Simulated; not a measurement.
**Charge state −2 of V_Sr in SrO (Fm-3m)**

Aim: the structure, spin and electronic states of V_Sr in SrO (Fm-3m) with charge −2. The model is a cell of 64 host atoms with 1 Sr taken out.

Calculated with an electronic-structure code; plane-wave PAW DFT, r2SCAN; relaxation and single points of a defect supercell at fixed charge in a uniform background.

**1. The structure**

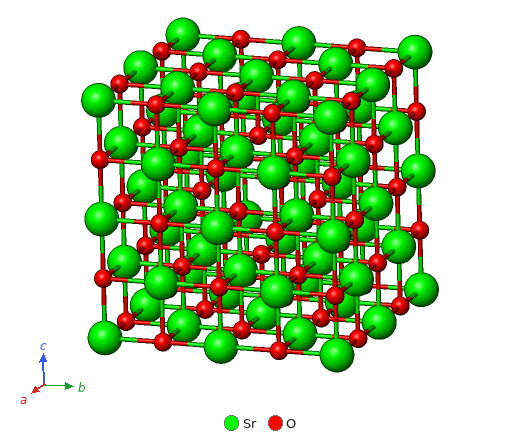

The cell as given, slightly off an axis (strontium green, oxygen red). Some periodic images of atoms are drawn too.

The cell holds 63 atoms: 31 Sr and 32 O. Cell: a = 10.321 Å, b = 10.321 Å, c = 10.321 Å, α = 90.0°, β = 90.0°, γ = 90.0°. It derives from SrO (space group Fm-3m). Nearest the centre at fractional (0.250, 0.500, 0.500): O16 at 2.58 Å, O30 at 2.58 Å, O31 at 2.58 Å, O23 at 2.58 Å, O28 at 2.58 Å, O60 at 2.58 Å, Sr10 at 3.65 Å, Sr4 at 3.65 Å. The cell carries charge −2.

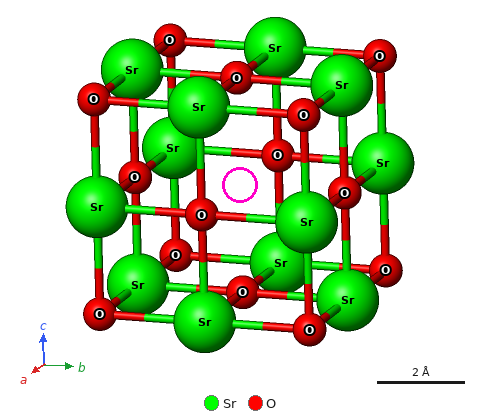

The atoms within 5 Å of the centre. A ring marks the centre wherever it is empty.

Coordinates:

```xyz
63
Lattice="10.3205 0.0000 0.0000 0.0000 10.3205 0.0000 0.0000 0.0000 10.3205" Properties=species:S:1:pos:R:3 pbc="T T T"
Sr    0.0000    0.0000    2.5801
Sr    0.0000    2.5801    0.0000
Sr    2.5801    0.0000    0.0000
Sr    2.5801    2.5801    2.5801
O     0.0000    0.0000    0.0000
O     0.0000    2.5801    2.5801
O     2.5801    0.0000    2.5801
O     2.5801    2.5801    0.0000
Sr    0.0000    0.0000    7.7404
Sr    0.0000    2.5801    5.1603
Sr    2.5801    0.0000    5.1603
Sr    2.5801    2.5801    7.7404
O     0.0000    0.0000    5.1603
O     0.0000    2.5801    7.7404
O     2.5801    0.0000    7.7404
O     2.5801    2.5801    5.1603
Sr    0.0000    5.1603    2.5801
Sr    0.0000    7.7404    0.0000
Sr    2.5801    5.1603    0.0000
Sr    2.5801    7.7404    2.5801
O     0.0000    5.1603    0.0000
O     0.0000    7.7404    2.5801
O     2.5801    5.1603    2.5801
O     2.5801    7.7404    0.0000
Sr    0.0000    5.1603    7.7404
Sr    0.0000    7.7404    5.1603
Sr    2.5801    7.7404    7.7404
O     0.0000    5.1603    5.1603
O     0.0000    7.7404    7.7404
O     2.5801    5.1603    7.7404
O     2.5801    7.7404    5.1603
Sr    5.1603    0.0000    2.5801
Sr    5.1603    2.5801    0.0000
Sr    7.7404    0.0000    0.0000
Sr    7.7404    2.5801    2.5801
O     5.1603    0.0000    0.0000
O     5.1603    2.5801    2.5801
O     7.7404    0.0000    2.5801
O     7.7404    2.5801    0.0000
Sr    5.1603    0.0000    7.7404
Sr    5.1603    2.5801    5.1603
Sr    7.7404    0.0000    5.1603
Sr    7.7404    2.5801    7.7404
O     5.1603    0.0000    5.1603
O     5.1603    2.5801    7.7404
O     7.7404    0.0000    7.7404
O     7.7404    2.5801    5.1603
Sr    5.1603    5.1603    2.5801
Sr    5.1603    7.7404    0.0000
Sr    7.7404    5.1603    0.0000
Sr    7.7404    7.7404    2.5801
O     5.1603    5.1603    0.0000
O     5.1603    7.7404    2.5801
O     7.7404    5.1603    2.5801
O     7.7404    7.7404    0.0000
Sr    5.1603    5.1603    7.7404
Sr    5.1603    7.7404    5.1603
Sr    7.7404    5.1603    5.1603
Sr    7.7404    7.7404    7.7404
O     5.1603    5.1603    5.1603
O     5.1603    7.7404    7.7404
O     7.7404    5.1603    7.7404
O     7.7404    7.7404    5.1603
```

Screening for the image-charge correction: ε∞ = 3.86, ε0 = 21.43, computed on the host (DFPT, PBEsol, on the r2SCAN cell), and a cell off the functional's own equilibrium shifts the ionic part.

The cell's shortest repeat is 10.3 Å.

**2. Geometry, r2SCAN**

Random displacements of about 0.05 Å break the site symmetry at the start, so that the relaxation can reach a distorted minimum if there is one. Forces are taken at one point at (¼, ¼, ¼). The cell holds 2 electrons more than the neutral one, with a uniform background that keeps it neutral on the whole.

qm2.relax/input.yaml reads:

```yaml
crystal:
  lattice:
    - [5.16027195, 0.0, 0.0]
    - [0.0, 5.16027195, 0.0]
    - [0.0, 0.0, 5.16027195]
  atoms:
    - { symbol: Sr, position: [0.0, 0.0, 0.5] }
    - { symbol: Sr, position: [0.0, 0.5, 0.0] }
    - { symbol: Sr, position: [0.5, 0.0, 0.0] }
    - { symbol: Sr, position: [0.5, 0.5, 0.5] }
    - { symbol: O, position: [0.0, 0.0, 0.0] }
    - { symbol: O, position: [0.0, 0.5, 0.5] }
    - { symbol: O, position: [0.5, 0.0, 0.5] }
    - { symbol: O, position: [0.5, 0.5, 0.0] }
  supercell: [2, 2, 2]
  defects: [{ vacancy: 26 }]
total_charge: -2
basis:
  ecutwfc: 500
  xc_grid: 2
hamiltonian:
  xc: r2scan
  pseudopotentials: { kind: paw, paw: { folder: soft_1 } }
kpoints:
  mp_grid: { grid: [1, 1, 1], shift: [0.25, 0.25, 0.25] }
scf:
  occupations: { method: fixed }
  max_iter: 100
output:
  forces: true
  charged_corrections: { epsilon: 3.86, static_epsilon: 21.43 }
relax:
  f_tol: 0.02
  max_steps: 80
  random_displacement: { amplitude: 0.05, seed: 6026 }
checkpoint:
  write: "../qm2.relax.run"
  compress: false
  write_wavefunctions: true
  write_every: 100000
```

Run with:

```sh
dft run input.yaml --threads 4 --pin off --max-ram 15073MiB --backend cpu --events-out ev --progress --plain --runs-dir out
```

Numbers of over 12 decimals in the logs are rounded to 6 here.

The log of the run:

```text
[... repeated set-up lines and file paths are left out, and long positions are rounded to six places ...]
Engine: dft, aarch64-unknown-linux-gnu
Pseudopotentials: kind: paw
Pseudopotential: Sr, paw, valence charge 10, recommended cutoff 500 eV (meta_gga), soft_1/Sr.paw
Pseudopotential: O, paw, valence charge 6, recommended cutoff 500 eV (meta_gga), soft_1/O.paw
Functional definition: r2SCAN
  parameter k0 = 0.174
  parameter k1 = 0.065
  parameter a1 = 4.9479
  exchange = r2scan_x(k0 = k0, k1 = k1, a1 = a1)
  correlation = r2scan_c
Crystal: 63 atoms, lattice volume = 1099.279 Å³
Basis set: ecut = 500 eV, 28017 PW (Γ), exchange–correlation on 160×160×160 points (8 copies of the dense FFT grid, shifted against one another)
Bands: 315, of which v1, the nominal top of the filled ones, is band 252 counted from 1 (251 counted from 0)
Symmetry: 1 space group operations
k-points: 1
Non-local potential: Sr, projectors of the file, l = 0: 3, l = 1: 2, l = 2: 2
Non-local potential: O, projectors of the file, l = 0: 2, l = 1: 2, l = 2: 1
PAW form: soft (Blöchl's): semilocal exchange-correlation on the pseudo side does not see the compensation charge
PAW frozen core: Sr, regenerated for the run's functional (the file was generated under x = pbe(κ = 0.804, μ = 0.219515), c = pbe(β = 0.066725))
PAW frozen core: O, regenerated for the run's functional (the file was generated under x = pbe(κ = 0.804, μ = 0.219515), c = pbe(β = 0.066725))
PAW one-centre angular grid: Sr, 302 points (default); XC on 160 Gauss nodes
PAW one-centre angular grid: O, 302 points (default); XC on 160 Gauss nodes
Initial density: superposition of atomic densities (chi_scale 0.1, normalization cell, long waves kept (reshape's long-wave potential 0.33 eV rms))
Initial wavefunctions: pseudopotential atomic-orbital guess
Functional: x = r2scan, c = r2scan; τ floored in thin density (d = 2e-4 eV/Å³)
SCF iter   1: F=—  HF=-128487.982042 eV  |F-HF|=—  |Δ(HF+E_count)|=         —  Δρ=8.07e-2  dr2=5.82e1  dr2_τ=2.29e0  ethr=3.10e-3  ⟨swp⟩=7.0  Hψ=1133  notcnv=0  defer=57
preconditioner: auto → Resta (q_TF=auto, 2.396 Å⁻¹)  ε∞=3.3  [insulator: Δε(μ)=1.474 eV  Ē_g=15.621 eV  n_scr=250 (ndim 8)  ℏωp=23.5 eV  f_vac=0.002  ε∞_Penn≈3.3]
SCF iter   2: F=—  HF=-128485.754024 eV  |F-HF|=—  |Δ(HF+E_count)|=    2.23e0  Δρ=3.30e-2  dr2=1.48e1  dr2_τ=2.22e0  ethr=3.10e-3  ⟨swp⟩=3.0  Hψ=644  notcnv=0  defer=60
SCF iter   3: F=—  HF=-128484.744235 eV  |F-HF|=—  |Δ(HF+E_count)|=    1.01e0  Δρ=1.60e-2  dr2=3.36e0  dr2_τ=1.25e-1  ethr=2.93e-3  ⟨swp⟩=3.0  Hψ=560  notcnv=0  defer=60
SCF iter   4: F=—  HF=-128485.845591 eV  |F-HF|=—  |Δ(HF+E_count)|=    1.10e0  Δρ=5.82e-3  dr2=2.92e-1  dr2_τ=4.41e-2  ethr=6.67e-4  ⟨swp⟩=3.0  Hψ=485  notcnv=0  defer=61
SCF iter   5: F=—  HF=-128485.839328 eV  |F-HF|=—  |Δ(HF+E_count)|=   6.26e-3  Δρ=3.03e-3  dr2=9.43e-2  dr2_τ=1.02e-2  ethr=5.79e-5  ⟨swp⟩=3.0  Hψ=533  notcnv=0  defer=61
SCF iter   6: F=—  HF=-128485.830491 eV  |F-HF|=—  |Δ(HF+E_count)|=   8.84e-3  Δρ=5.51e-4  dr2=2.85e-3  dr2_τ=3.47e-4  ethr=1.87e-5  ⟨swp⟩=2.0  Hψ=455  notcnv=0  defer=61
SCF iter   7: F=—  HF=-128485.828945 eV  |F-HF|=—  |Δ(HF+E_count)|=   1.55e-3  Δρ=2.71e-4  dr2=7.14e-4  dr2_τ=7.04e-5  ethr=5.66e-7  ⟨swp⟩=2.0  Hψ=467  notcnv=0  defer=61
SCF iter   8: F=—  HF=-128485.828879 eV  |F-HF|=—  |Δ(HF+E_count)|=   6.64e-5  Δρ=7.95e-5  dr2=8.15e-5  dr2_τ=8.36e-6  ethr=1.42e-7  ⟨swp⟩=2.0  Hψ=480  notcnv=0  defer=61
SCF iter   9: F=—  HF=-128485.828909 eV  |F-HF|=—  |Δ(HF+E_count)|=   3.03e-5  Δρ=3.38e-5  dr2=1.47e-5  dr2_τ=1.42e-6  ethr=1.62e-8  ⟨swp⟩=2.0  Hψ=453  notcnv=0  defer=61
SCF iter  10: F=-128485.828908 eV  HF=-128485.828912 eV  |F-HF|=3.77e-6  |Δ(HF+E_count)|=   2.78e-6  Δρ=2.40e-5  dr2=5.76e-6  dr2_τ=6.18e-7  ethr=1.98e-9  ⟨swp⟩=5.0  Hψ=942  notcnv=0
SCF 1 converged in 10 iterations: F = -128485.828908 eV  dr2 = 5.76e-6
  greatest PAW one-centre occupation: 0.989 electrons in one spin orbital (limit 2), on the Sr atom at site 10 (counted from 0), in its partial waves of l = 0
relax step   1: F+E_penalty+E_count = -128485.82890828 eV  Δ(F+E_penalty+E_count) = +0.000e0 eV  max|allowed force component| = 2.012e0 eV/Å  Δτ_max = 0.0000 Å  (10 SCF iters, dr2 threshold 1.00e-5 eV, accepted)
[... the SCF cycles and remarks between the steps are left out from here to the last step ...]
relax step   2: F+E_penalty+E_count = -128487.99169137 eV  Δ(F+E_penalty+E_count) = -2.163e0 eV  max|allowed force component| = 5.636e-1 eV/Å  Δτ_max = 0.1969 Å  (7 SCF iters, dr2 threshold 1.00e-4 eV, accepted)
relax step   3: F+E_penalty+E_count = -128488.24947361 eV  Δ(F+E_penalty+E_count) = -2.578e-1 eV  max|allowed force component| = 1.875e-2 eV/Å  Δτ_max = 0.0744 Å  (6 SCF iters, dr2 threshold 1.98e-5 eV, accepted)
iter 1 solved again at ethr=1.71e-9 eV; its pass at ethr=3.10e-3 eV (dr2=8.62e-6 eV) is discarded
SCF iter   1: F=—  HF=-128488.249476 eV  |F-HF|=—  |Δ(HF+E_count)|=         —  Δρ=3.18e-5  dr2=8.63e-6  dr2_τ=8.57e-7  ethr=1.71e-9  ⟨swp⟩=1.0  Hψ=815  notcnv=0  defer=61
SCF iter   2: F=—  HF=-128488.249477 eV  |F-HF|=—  |Δ(HF+E_count)|=   5.29e-7  Δρ=1.43e-5  dr2=1.68e-6  dr2_τ=2.92e-7  ethr=1.71e-9  ⟨swp⟩=2.0  Hψ=458  notcnv=0  defer=61
SCF iter   3: F=—  HF=-128488.249477 eV  |F-HF|=—  |Δ(HF+E_count)|=   4.59e-7  Δρ=7.52e-6  dr2=5.79e-7  dr2_τ=4.31e-8  ethr=3.33e-10  ⟨swp⟩=2.0  Hψ=355  notcnv=0  defer=61
SCF iter   4: F=-128488.249477 eV  HF=-128488.249477 eV  |F-HF|=8.16e-9  |Δ(HF+E_count)|=   3.74e-7  Δρ=1.23e-6  dr2=2.31e-8  dr2_τ=9.27e-10  ethr=1.98e-11  ⟨swp⟩=3.0  Hψ=1322  notcnv=0
SCF 4 converged in 4 iterations: F = -128488.249477 eV  dr2 = 2.31e-8
relax step   4: F+E_penalty+E_count = -128488.24947738 eV  Δ(F+E_penalty+E_count) = -3.772e-6 eV  max|allowed force component| = 1.851e-2 eV/Å  Δτ_max = 0.0000 Å  (4 SCF iters, accepted)
NSCF: frozen V_eff on 1 k-points
the band table was solved once a step of the walk had ended and its energy, with any forces and stress, was formed, with the checks that follow a solve (1589 applications of the Hamiltonian). They found nothing against the state; [...]
iter 1 solved again at ethr=4.59e-12 eV; its pass at ethr=3.10e-3 eV (dr2=2.32e-8 eV) is discarded
SCF iter   1: F=—  HF=-128488.249477 eV  |F-HF|=—  |Δ(HF+E_count)|=         —  Δρ=1.23e-6  dr2=2.31e-8  dr2_τ=9.30e-10  ethr=4.59e-12  ⟨swp⟩=2.0  Hψ=1017  notcnv=0
SCF iter   2: F=-128488.249477 eV  HF=-128488.249477 eV  |F-HF|=4.98e-9  |Δ(HF+E_count)|=   5.36e-9  Δρ=7.28e-7  dr2=1.05e-8  dr2_τ=2.13e-10  ethr=4.58e-12  ⟨swp⟩=3.0  Hψ=736  notcnv=0
SCF 5 converged in 2 iterations: F = -128488.249477 eV  dr2 = 1.05e-8
NSCF: frozen V_eff on 1 k-points
the band table was solved once a step of the walk had ended and its energy, with any forces and stress, was formed, with the checks that follow a solve (1038 applications of the Hamiltonian). They found nothing against the state; [...]
SCF converged after 2 iterations
Free energy (F): -128488.249477 eV
Harris-Foulkes:  -128488.249477 eV  (|F-HF|=4.98e-9)
Internal energy: -128488.249477 eV  (E = F + TS)
E sigma→0 (E₀):  -128488.249477 eV
Fermi energy:    7.475936 eV
--- Per-component energies (eV) ---
  E_band       = -2370.535603
  E_kinetic    = 12767.749365
  E_local      = -28818.775592  (includes V_loc(G=0)·N_el)
  E_nonlocal   = 8870.283782
  E_hartree    = 7882.275525
  E_xc         = -7468.614858
  E_vxc        = -8677.804737  (∫ρ·V_xc dr)
  E_paw        = -89330.984071  (= ΣΔE_a)
  E_vpaw       = -2775.498631  (= ΣTr[D̂ρ^β])
  E_aug_tail   = 0.008719  (compensation charges beyond the density's cutoff)
  E_vtau       = 498.948570  (kinetic-family band-sum trace: ∫τ·v_τ [+ j·A + Jᵃ·Aᵃ] dr)
  E_ewald      = -32384.643109
  E_core_change = -5.549238  (= ΣΔE_core)
  E_smearing   = -0.000000  (= −TS)
  E_closure    = 0.000000  (closes the sum)
  E_deformation_potential = -36.181306  (in the stress; not in F)
  Σ components = -128488.249477   (vs F -128488.249477, Δ=0.00e0)
--- Forces (eV/Å), atoms counted from 1 ---
  atom   1  Sr    -0.00573742     0.00181219     0.00046577
  atom   2  Sr    -0.00968863    -0.00179854     0.00307622
  [... 1 atom left out ...]
  atom   4  Sr     0.00202903    -0.00196054     0.00296872
  [... 5 atoms left out ...]
  atom  10  Sr     0.00515903     0.00415751     0.00323359
  [... 5 atoms left out ...]
  atom  16  O     -0.00218853     0.01672642    -0.00334633
  [... 3 atoms left out ...]
  atom  20  Sr     0.00646044    -0.00565628    -0.00155408
  [... 2 atoms left out ...]
  atom  23  O     -0.00870737     0.00222490     0.01125307
  [... 3 atoms left out ...]
  atom  27  Sr     0.00234840    -0.00333066     0.00518963
  atom  28  O      0.01379149    -0.00514110     0.00244982
  [... 1 atom left out ...]
  atom  30  O     -0.00470595    -0.00295031    -0.00868774
  atom  31  O     -0.00288639    -0.01329528    -0.00175144
  [... 28 atoms left out ...]
  atom  60  O     -0.01862271    -0.00413013    -0.00235089
  [... 3 atoms left out ...]
  max |Σ_I F_I| component: 3.17e-2 eV/Å
--- Charged-cell corrections in eV (Makov–Payne, q = -2.000 e, ε = 21.430) ---
  F (periodic)     = -128488.249477  (uncorrected; the corrections below are reported, never added to it)
  E_corr1          = +0.369455  (monopole, q²α_M/2εL)
  F Makov-Payne    = -128487.880022  (F + E_corr1; no measured alignment; for a localised charge, not one spread in a band: unchecked)
  no potential alignment in this run, which stands beside a crystal: run the host's input off dft write-host-input, and read the two finished runs by dft place-levels (neither reads a slab, a wire or a sheet, whose cell leaves a vacuum)
--- Band table (eV) ---
  k-point 0: bands = ["-26.3162", "-26.2830", "-26.2827", "-26.2822", [... 307 left out ...] "15.1747", "15.1754", "15.2325", "15.2330"]
--- Relaxed structure (4 steps of the walk, 4 accepted, 0 SCFs on fresh bases) ---
  F+E_penalty+E_count = -128488.24947738 eV   max|allowed force component| = 1.851e-2 eV/Å
  atoms:
    - { symbol: Sr, position: [0.001852, 0.000388, 0.252462] }
    - { symbol: Sr, position: [0.001945, 0.252326, 0.000513] }
    [... 1 atom left out ...]
    - { symbol: Sr, position: [0.249878, 0.257407, 0.257554] }
    [... 5 atoms left out ...]
    - { symbol: Sr, position: [0.006830, 0.257359, 0.500522] }
    [... 5 atoms left out ...]
    - { symbol: O, position: [0.249860, 0.232774, 0.500619] }
    [... 3 atoms left out ...]
    - { symbol: Sr, position: [0.249818, 0.743369, 0.257578] }
    [... 2 atoms left out ...]
    - { symbol: O, position: [0.250065, 0.500244, 0.233040] }
    [... 3 atoms left out ...]
    - { symbol: Sr, position: [0.249889, 0.743179, 0.743292] }
    - { symbol: O, position: [-0.017544, 0.500450, 0.500431] }
    [... 1 atom left out ...]
    - { symbol: O, position: [0.250042, 0.500289, 0.767926] }
    - { symbol: O, position: [0.249961, 0.767821, 0.500552] }
    [... 28 atoms left out ...]
    - { symbol: O, position: [0.517493, 0.500396, 0.500601] }
    [... 3 atoms left out ...]
```

The job ended after 2.2 min (4 threads of Arm Neoverse V2, shared host; peak memory 2.8 GiB).

Step by step:

| step | energy less that of the first step (eV) | largest force component (eV/Å) |
| --- | --- | --- |
| 1 | 0.0000 | 2.0115 |
| 2 | -2.1628 | 0.5636 |
| 3 | -2.4206 | 0.0188 |
| 4 | -2.4206 | 0.0185 |

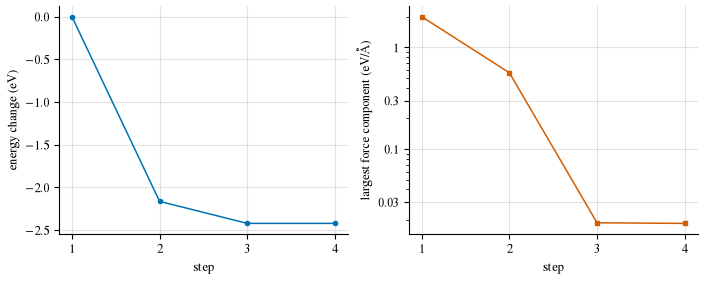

Energy and largest force along the relaxation.

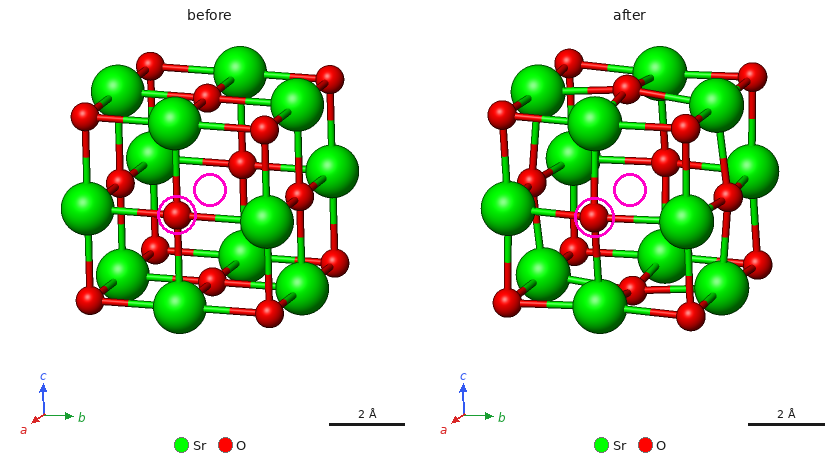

Before and after: the atoms that start within 5 Å of the centre. O60, which moves most, is ringed if it is among them. A ring with no atom in it marks the empty centre.

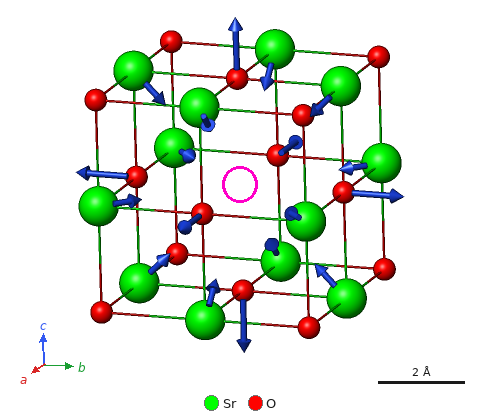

Displacements in the relaxation from the typed sites near the centre, exaggerated, the mean shift taken out; the longest in the cell stands for 0.18 Å. A ring marks the centre wherever it is empty.

The atoms that moved most (Å, from the sites as typed, ahead of the random displacement, the mean shift of all atoms taken out):

| atom | dx | dy | dz | length |
| --- | --- | --- | --- | --- |
| O60 | 0.182 | 0.001 | 0.001 | 0.182 |
| O16 | 0.000 | -0.181 | 0.001 | 0.181 |
| O23 | 0.002 | -0.001 | -0.181 | 0.181 |
| O31 | 0.001 | 0.180 | 0.000 | 0.180 |
| O28 | -0.180 | 0.001 | -0.001 | 0.180 |
| O30 | 0.001 | 0.000 | 0.179 | 0.179 |
| Sr27 | 0.000 | -0.074 | -0.075 | 0.105 |
| Sr41 | -0.074 | 0.072 | 0.000 | 0.104 |

The largest force component ends at 0.0185 eV/Å, within the tolerance of 0.02 eV/Å. The energy fell by 2.42 eV, counted from the randomly displaced start.

The atoms nearest to the centre after the run:

| atom | distance (Å) |
| --- | --- |
| O23 | 2.755 |
| O16 | 2.758 |
| O60 | 2.761 |
| O28 | 2.761 |
| O31 | 2.764 |
| O30 | 2.765 |
| Sr4 | 3.540 |
| Sr48 | 3.541 |
| Sr41 | 3.542 |
| Sr17 | 3.543 |
| Sr20 | 3.545 |
| Sr10 | 3.545 |
| Sr57 | 3.548 |
| Sr12 | 3.549 |
| Sr56 | 3.550 |
| Sr25 | 3.550 |

(Continued in part 2 of 2.)

[Logs are printed without paths, hosts, clocks, repeated set-up lines and the standing remarks that a program may print on its own settings, such as how far it seeks lower states.]

[Hosts, paths, dates, database ids (printed as entryN), source tags and the programs' standing remarks are cut or masked in the printed files.]

[A defect's name tells the site on which it was built; relaxed atoms can leave that site.]

[For some hosts the program warned that the k-mesh of the response run may be too coarse for force constants and the static dielectric constant; such warnings are not shown here.]
